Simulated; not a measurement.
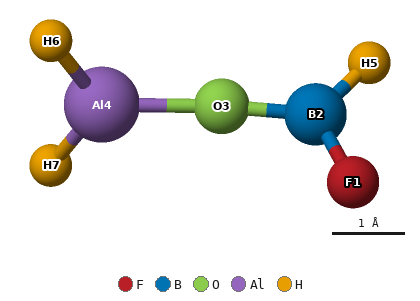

Figure 1. The structure (ball-and-stick view, seen at a tilt; atoms are numbered from 1 in the order of the input). Sticks mark near contacts.

**Single-point calculation of AlBH₃OF**

The run: single-point calculation of AlBH₃OF. Method and program: RKS B3LYP-D4/def2-TZVPP.

The geometry comes from this level: PBE0-D4/def2-TZVP.

### Input
```yaml
crystal:
  periodic: [false, false, false]
  atoms:
    - {symbol: F, position_ang: [-1.340361, 0.785784, 1.829973]}
    - {symbol: B, position_ang: [-1.286353, 0.576210, 0.514631]}
    - {symbol: O, position_ang: [-0.183613, 0.070242, -0.025829]}
    - {symbol: Al, position_ang: [1.277401, -0.579732, -0.566422]}
    - {symbol: H, position_ang: [-2.253040, 0.859544, -0.133587]}
    - {symbol: H, position_ang: [1.386124, -2.150499, -0.621673]}
    - {symbol: H, position_ang: [2.399841, 0.438448, -0.997095]}
basis:
  gaussian: {orbitals: def2-TZVPP}
hamiltonian: {xc: {name: B3LYP}, dispersion: d4}
```

Launched with:
```bash
dft run in.yaml --threads 2 --pin off --events-out ev --progress --plain --max-ram 4352MiB
```

### The program's output
```
Functional definition: B3LYP
  name "B3LYP"
  cite "Stephens, Devlin, Chabalowski & Frisch, J. Phys. Chem. 98, 11623 (1994) doi:10.1021/j100096a001"
  cite "Becke, Phys. Rev. A 38, 3098 (1988) doi:10.1103/PhysRevA.38.3098"
  cite "Lee, Yang & Parr, Phys. Rev. B 37, 785 (1988) doi:10.1103/PhysRevB.37.785"
  cite "Vosko, Wilk & Nusair, Can. J. Phys. 58, 1200 (1980) doi:10.1139/p80-159"
  parameter a0 = 0.2
  parameter ax = 0.72
  parameter ac = 0.81
  exchange = (1 - a0 - ax)*slater_x + ax*b88_x + a0*exact_x
  correlation = (1 - ac)*vwn_rpa_c + ac*lyp_c
946 factors; their error is unknown
mean field evaluation 1: about -12086.8782 eV, gradient 6.5e1 eV
mean field evaluation 2: about -12064.4429 eV, gradient 1.2e2 eV
mean field evaluation 4: about -12093.3482 eV, gradient 1.1e1 eV
mean field evaluation 8: about -12093.4932 eV, gradient 5.7e-2 eV
mean field evaluation 16: about -12093.5118 eV, gradient 2.7e-5 eV
mean field -12093.51176709 eV, -444.4283601638 hartree, gradient 2.7e-5 eV, S^2 0.000000; 0 other end points of the search recorded, 0 dependent functions left out
reference -12093.51204514 eV, -444.4283703821 hartree; 19, 19 occupied and 158, 158 virtual orbitals, 946 factors
Total energy: -12093.67137589 eV, -444.4342256789 hartree
```

### Summary

```json
{"quantity": "outcome", "value": "converged"}
{"quantity": "total energy", "value": "−12093.6714 eV"}
{"quantity": "mean-field energy", "value": "−12093.5120 eV"}
{"quantity": "dispersion energy", "value": "−0.1593 eV"}
{"quantity": "SCF solution under orbital rotations", "value": "stable"}
{"quantity": "hardware", "value": "2 threads of AMD EPYC 7571, 15 GiB of memory available, shared host"}
{"quantity": "wall time", "value": "4.8 s (CPU time 9.2 s)"}
{"quantity": "peak memory", "value": "0.35 GiB"}
```
